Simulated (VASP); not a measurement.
# Band structure of EuAl₂Ga₂ by spin

EuAl₂Ga₂, tetragonal, space group I4/mmm (No. 139); a = 4.272 Å and c = 10.898 Å. An AM05+U calculation by VASP (5 × 5 × 5 k-points). The cell of 5 atoms carries a moment of 7.11 μB. Zero is the Fermi level, the same for both spins.

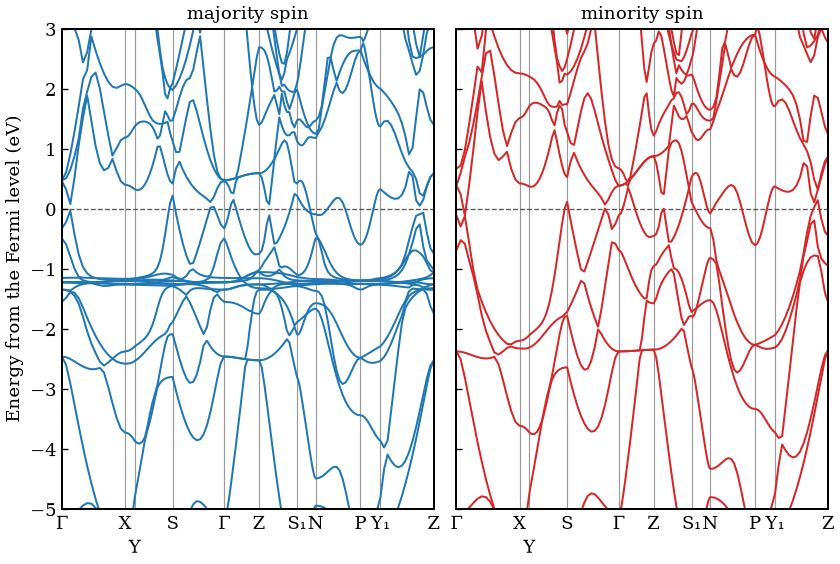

Two majority bands cross the Fermi level. Two minority bands cross the Fermi level. The bands are those of this one magnetic state; whether another order of the moments lies lower isn't tested here.

Cost of the run (VASP, SCF and bands, AM05+U, spin-polarised, EuAl2Ga2, 5 atoms, k-mesh 5×5×5, cutoff 450 eV): 2.3 min of wall time on 8 MPI ranks of AMD EPYC 9R45 (Zen 5), shared host.
